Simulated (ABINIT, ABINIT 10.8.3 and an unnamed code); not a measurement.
## Do two plane-wave codes agree on WSe2 (P6_3/mmc)?

At matched settings, how closely do two programs agree for WSe2 (P6_3/mmc)?

Main program and level: ABINIT 10.8.3 and the unnamed code; PBE and many-body steps on it, plane waves.

The database entry behind the starting cell differs from later determinations by our own check (a about 0.2 % long), so it need not match the best structure at ambient conditions.

### Step 1. Starting point

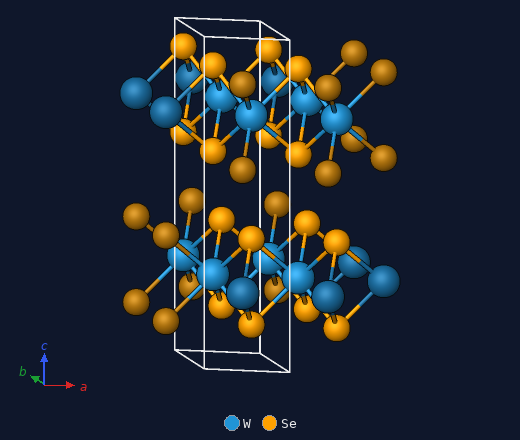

Start, viewed slightly off an axis; tungsten blue, selenium orange. 2×2×1 cells are drawn. Some periodic images of atoms are drawn too.

The cell and positions come from the Crystallography Open Database and are kept as given unless a step says otherwise. Spin-orbit coupling is left out unless a step names it.

### Step 2. Empty states on the mesh, 6×6×1 mesh, 466 bands

This step: ABINIT 10.8.3; DFT, PBE, plane waves, norm-conserving pseudopotentials.

The sums over transitions need many empty states on a uniform mesh; this step solves for them.

Input file run.abi:

```
acell 3*1.0 Angstrom
rprim 
  3.290000000028 -0.000000000007 0.000000000000
  -1.645000000008 2.849223578479 0.000000000000
  0.000000000000 0.000000000000 12.970000000000
ntypat 2
znucl 74 34
natom 6
typat 1 1 2 2 2 2
xred 
  0.333333333333 0.666666666667 0.250000000000
  0.666666666667 0.333333333333 0.750000000000
  0.333333333333 0.666666666667 0.621000000000
  0.666666666667 0.333333333333 0.121000000000
  0.333333333333 0.666666666667 0.879000000000
  0.666666666667 0.333333333333 0.379000000000
pp_dirpath "pseudos"
pseudos "W.upf, Se.upf"
ecut 58
ngkpt 6 6 1
nshiftk 1
shiftk 0 0 0
kptopt 1
chksymbreak 0
iscf -2
irdden 1
istwfk *1
nband 466
nbdbuf 42
tolwfr 1e-09
nstep 60
prtvol 0
indata_prefix "in"
outdata_prefix "out"
tmpdata_prefix "tmp"
```

On the command line:

```sh
$ OMP_NUM_THREADS=2 mpirun -n 7 abinit run.abi > log
```

Numbers of over 12 decimals in the logs are rounded to 6 here.

What it wrote:

```text
.Version 10.8.3 of ABINIT. v10.8.2 released Aug 2026.

 Symmetries : space group P6_3/m m c (#194); Bravais hP (primitive hexag.)
[... echo of the input left out ...]
== DATASET  1 ==================================================================
-   mpi_nproc: 7, omp_nthreads: 2 (-1 if OMP is not activated)

--- !DatasetInfo
iteration_state: {dtset: 1, }
dimensions: {natom: 6, nkpt: 7, mband: 466, nsppol: 1, nspinor: 1, nspden: 1, mpw: 17365, }
cutoff_energies: {ecut:  58.0, pawecutdg:  -1.0, }
[...]
4.60749    4.61714    4.61714    4.62220    4.65183    4.66550    4.68308    4.68415
   4.68886    4.69581    4.69668    4.69898    4.70059    4.70211    4.70362    4.70931
   4.71480    4.72339
 prteigrs : prtvol=0 or 1, do not print more k-points.

== END DATASET(S) ==============================================================
================================================================================

 -outvars: echo values of variables after computation  --------
            nband         466
             nkpt           7
          spgroup         194
 [... the other variables as echoed above ...]

 Calculation completed.
```

Wall time 7.2 min (7 MPI ranks of Arm Neoverse V2, shared host); peak memory 1.8 GiB; 80 min of CPU time.

Numbers from this step:

- gap: 0.9782 eV
- k of the valence top: 0, 0, 0
- k of the conduction bottom: 0.1667, 0.1667, 0
- least direct gap: 1.524 eV
- k points computed: 7
- lowest point of the top converged band, above the valence top: 106.7282 eV

On this mesh the gap is 0.978 eV.

The density comes from a self-consistent run that is not shown.

### Step 3. Screening, 6×6×1 mesh, 210 bands, screening to 141.5 eV

The RPA dielectric matrix is built and inverted for each q.

This step: RPA screening on PBE, plane waves, norm-conserving pseudopotentials.

Changes to run.abi since step 2:

```diff
@@ -24,10 +24,11 @@
 chksymbreak 0
-iscf -2
-irdden 1
 istwfk *1
-nband 466
-nbdbuf 42
-tolwfr 1e-09
-nstep 60
-prtvol 0
+occopt 1
+irdwfk 1
+optdriver 3
+nband 210
+ecuteps 5.2
+inclvkb 2
+awtr 1
+symchi 1
 indata_prefix "in"
```

On the command line:

```sh
$ OMP_NUM_THREADS=1 mpirun -n 16 abinit run.abi > log
```

What it wrote:

```text
.Version 10.8.3 of ABINIT. v10.8.2 released Aug 2026.

 Symmetries : space group P6_3/m m c (#194); Bravais hP (primitive hexag.)
[... echo of the input left out ...]
== DATASET  1 ==================================================================
-   mpi_nproc: 16, omp_nthreads: 1 (-1 if OMP is not activated)

--- !DatasetInfo
iteration_state: {dtset: 1, }
dimensions: {natom: 6, nkpt: 7, mband: 210, nsppol: 1, nspinor: 1, nspden: 1, mpw: 17365, }
cutoff_energies: {ecut:  58.0, pawecutdg:  -1.0, }
electrons: {nelect:   1.24000000E+02, charge:   0.00000000E+00, occopt:   1.00000000E+00, tsmear:   1.00000000E-02, }

 SCREENING: Calculation of the susceptibility and dielectric matrices

 Based on a program developped by R.W. Godby, V. Olevano, G. Onida, and L. Reining.
 Incorporated in ABINIT by V. Olevano, G.-M. Rignanese, and M. Torrent.
.Using double precision arithmetic ; gwpc =  8

[... cell and pseudopotentials left out ...]
--------------------------------------------------------------------------------

 ==== K-mesh for the wavefunctions ====
 Number of points in the irreducible wedge :     7
[... list of points left out ...]
 Together with 24 symmetry operations and time-reversal symmetry
 yields    36 points in the full Brillouin Zone.

 ==== Q-mesh for the screening function ====
 Number of points in the irreducible wedge :     7
[... list of points left out ...]
 Together with 24 symmetry operations and time-reversal symmetry
 yields    36 points in the full Brillouin Zone.

 setmesh: FFT mesh size selected  =    24x   24x  120
          total number of points  =        69120

 vcoul_init : cutoff-mode = AUXILIARY_FUNCTION
 q-points for optical limit:   1
     1)      0.000010    0.000020    0.000030

- screening: taking advantage of time-reversal symmetry
- Maximum band index for partially occupied states nbvw = 62
- Remaining bands to be divided among processors   nbcw = 148
- Number of bands treated by each node ~9

 Number of electrons calculated from density =  124.0000; Expected =  124.0000
 average of density, n =  0.151134
 r_s =    1.1646
 omega_plasma =   37.5005 [eV]

 calculating chi0 at frequencies [eV] :
  1    0.000000E+00    0.000000E+00
  2    0.000000E+00    3.750049E+01

--------------------------------------------------------------------------------
  q-point number  1        q = ( 0.000000, 0.000000, 0.000000) [r.l.u.]
--------------------------------------------------------------------------------
[... chi0 elements left out ...]
 For q-point:  0.000010 0.000020 0.000030
  dielectric constant =  14.9570
  dielectric constant without local fields =  16.5945

  Average fulfillment of the sum rule on Im[epsilon] for q-point    1 :     43.76  [%]
[... wings left out ...]
  q-point number  2        q = ( 0.166667, 0.000000, 0.000000) [r.l.u.]
--------------------------------------------------------------------------------
[... chi0 elements left out ...]
  Average fulfillment of the sum rule on Im[epsilon] for q-point    2 :     45.02  [%]

 [... 5 further q-points ...]
```

Wall time 3.3 min (16 MPI ranks); peak memory 15 GiB.

This step gave:

```
ε∞ with local fields, on this mesh, along the program's q direction : 14.96
the same without local fields                                       : 16.59
plasma frequency                                                    : 37.50 eV
plane waves in the screening matrix                                 : 463
```

Local fields lower ε∞ by 10 %. On a Γ-centred mesh this coarse the value itself is usually too large, while a short band sum pulls it down.

### Step 4. ABINIT, norm-conserving, Godby-Needs plasmon pole

The self-energy is evaluated for the states that the input lists, and the levels follow from it, in one-shot runs by the linearised quasiparticle equation.

This step: G0W0 on PBE, plane waves, norm-conserving pseudopotentials.

Changes to run.abi since step 3:

```diff
@@ -27,8 +27,19 @@
 irdwfk 1
-optdriver 3
+optdriver 4
 nband 210
+gwcalctyp 0
+ecutsigx 58
+symsigma 1
+nkptgw 3
+kptgw 
+  0.0000000000 0.0000000000 0.0000000000
+  0.1666666667 0.1666666667 0.0000000000
+  0.3333333333 0.3333333333 0.0000000000
+bdgw 
+  61 64
+  61 64
+  61 64
 ecuteps 5.2
-inclvkb 2
-awtr 1
-symchi 1
+irdscr 1
+ppmodel 1
 indata_prefix "in"
```

What it wrote:

```text
.Version 10.8.3 of ABINIT. v10.8.2 released Aug 2026.

 Symmetries : space group P6_3/m m c (#194); Bravais hP (primitive hexag.)
[... echo of the input left out ...]
== DATASET  1 ==================================================================
-   mpi_nproc: 16, omp_nthreads: 1 (-1 if OMP is not activated)

--- !DatasetInfo
iteration_state: {dtset: 1, }
dimensions: {natom: 6, nkpt: 7, mband: 210, nsppol: 1, nspinor: 1, nspden: 1, mpw: 17365, }
cutoff_energies: {ecut:  58.0, pawecutdg:  -1.0, }
electrons: {nelect:   1.24000000E+02, charge:   0.00000000E+00, occopt:   1.00000000E+00, tsmear:   1.00000000E-02, }

 SIGMA: Calculation of the GW corrections

 Based on a program developped by R.W. Godby, V. Olevano, G. Onida, and L. Reining.
 Incorporated in ABINIT by V. Olevano, G.-M. Rignanese, and M. Torrent.
.Using double precision arithmetic ; gwpc =  8

[... cell and pseudopotentials left out ...]
--------------------------------------------------------------------------------

 ==== K-mesh for the wavefunctions ====
 Number of points in the irreducible wedge :     7
[... list of points left out ...]
 Together with 24 symmetry operations and time-reversal symmetry
 yields    36 points in the full Brillouin Zone.

 ==== Q-mesh for screening function ====
 Number of points in the irreducible wedge :     7
[... list of points left out ...]
 Together with 24 symmetry operations and time-reversal symmetry
 yields    36 points in the full Brillouin Zone.

 vcoul_init : cutoff-mode = AUXILIARY_FUNCTION
 q-points for optical limit:   1
     1)      0.000010    0.000020    0.000030
 setmesh: FFT mesh size selected  =    40x   40x  180
          total number of points  =       288000

 Number of electrons calculated from density =  124.0000; Expected =  124.0000
 average of density, n =  0.151134
 r_s =    1.1646
 omega_plasma =   37.5005 [eV]

 === KS Band Gaps ===
  >>>> For spin  1
   Minimum direct gap =   1.5238 [eV], located at k-point      :   0.3333  0.3333  0.0000
   Fundamental gap    =   0.9782 [eV], Top of valence bands at :   0.0000  0.0000  0.0000
                                       Bottom of conduction at :   0.1667  0.1667  0.0000
 SIGMA fundamental parameters:
 PLASMON POLE MODEL  1
 number of plane-waves for SigmaX                17365
 number of plane-waves for SigmaC and W            463
 number of plane-waves for wavefunctions         17365
 number of bands                                   210
 number of independent spin polarizations            1
 number of spinorial components                      1
 number of k-points in IBZ                           7
 number of q-points in IBZ                           7
 number of symmetry operations                      24
 number of k-points in BZ                           36
 number of q-points in BZ                           36
 number of frequencies for dSigma/dE                 9
 frequency step for dSigma/dE [eV]                0.25
 number of omega for Sigma on real axis              0
 max omega for Sigma on real axis  [eV]           0.00
 zcut for avoiding poles [eV]                     0.10

 EPSILON^-1 parameters (SCR file):
 dimension of the eps^-1 matrix on file            463
 dimension of the eps^-1 matrix used               463
 number of plane-waves for wavefunctions         17365
 number of bands                                   210
 number of q-points in IBZ                           7
 number of frequencies                               2
 number of real frequencies                          1
 number of imag frequencies                          1

 matrix elements of self-energy operator (all in [eV])

 Perturbative Calculation

--- !SelfEnergy_ee
iteration_state: {dtset: 1, }
kpoint     : [   0.000,    0.000,    0.000, ]
spin       : 1
KS_gap     :    2.641
QP_gap     :    3.063
Delta_QP_KS:    0.422
data: !SigmaeeData |
     Band     E0 <VxcDFT>   SigX SigC(E0)      Z dSigC/dE  Sig(E)    E-E0       E
       61   8.758 -14.840 -17.168   2.031   0.805  -0.243 -15.079  -0.239   8.519
       62   9.827 -16.072 -16.480   0.735   0.797  -0.255 -15.811   0.261  10.088
       63  12.468 -15.988 -11.529  -3.608   0.802  -0.246 -15.305   0.683  13.151
       64  12.468 -15.988 -11.529  -3.608   0.802  -0.246 -15.305   0.683  13.151

--- !SelfEnergy_ee
iteration_state: {dtset: 1, }
kpoint     : [   0.167,    0.167,    0.000, ]
spin       : 1
KS_gap     :    2.075
QP_gap     :    2.403
Delta_QP_KS:    0.328
data: !SigmaeeData |
     Band     E0 <VxcDFT>   SigX SigC(E0)      Z dSigC/dE  Sig(E)    E-E0       E
       61   8.691 -15.483 -16.597   1.341   0.794  -0.260 -15.303   0.180   8.871
       62   8.730 -15.625 -16.786   1.370   0.795  -0.258 -15.458   0.166   8.897
[...]
--- !SelfEnergy_ee
iteration_state: {dtset: 1, }
kpoint     : [   0.333,    0.333,    0.000, ]
spin       : 1
KS_gap     :    1.524
QP_gap     :    2.033
Delta_QP_KS:    0.509
data: !SigmaeeData |
     Band     E0 <VxcDFT>   SigX SigC(E0)      Z dSigC/dE  Sig(E)    E-E0       E
[...]
62   9.634 -15.560 -15.904   0.641   0.797  -0.255 -15.323   0.237   9.870
       63  11.158 -16.264 -11.891  -3.434   0.795  -0.258 -15.518   0.746  11.904
       64  11.158 -16.264 -11.891  -3.434   0.795  -0.258 -15.518   0.746  11.904

== END DATASET(S) ==============================================================
================================================================================

 -outvars: echo values of variables after computation  --------
           etotal      0.0000000000E+00
            nband         210
             nkpt           7
          spgroup         194
 [... the other variables as echoed above ...]

 Calculation completed.
```

Run time: 29 s. Hardware: 16 MPI ranks; peak memory 8.2 GiB.

This step gave:

```yaml
g0w0_gap_on_the_points_computed: 1.211 eV
starting_gap_on_the_mesh: 0.9782 eV
k_of_the_valence_top: 0, 0, 0
k_of_the_conduction_bottom: 0.1667, 0.1667, 0
z_at_the_valence_top: 0.797
z_at_the_conduction_bottom: 0.805
least_direct_g0w0_gap_on_the_computed_points: 2.034 eV
```

The gap on the mesh goes from 0.98 eV to 1.21 eV, a correction of +0.23 eV.

[end of part 1 of 2]

[Paths, hosts, dates, memory and timing lines, banners, echoed tables and standing remarks are left out of the program output.]

[Logs are printed without paths, hosts, clocks, repeated set-up lines and the standing remarks that a program may print on its own settings, such as how far it seeks lower states.]

[Runs of the session that timed out or met a known fault of the program may be left out.]

[Hosts, paths, dates, database ids (printed as entryN), source tags and the programs' standing remarks are cut or masked in the printed files.]

[G0W0 gaps are taken among the corrected bands and points alone; a level outside them can change the order at an edge.]

[Where the unnamed code stands beside ABINIT at settings called matched, ABINIT's density can come from a denser mesh and the files from another edition; pairs whose starting gaps differed by over 0.03 eV were left out, so agreement reads better than it is.]
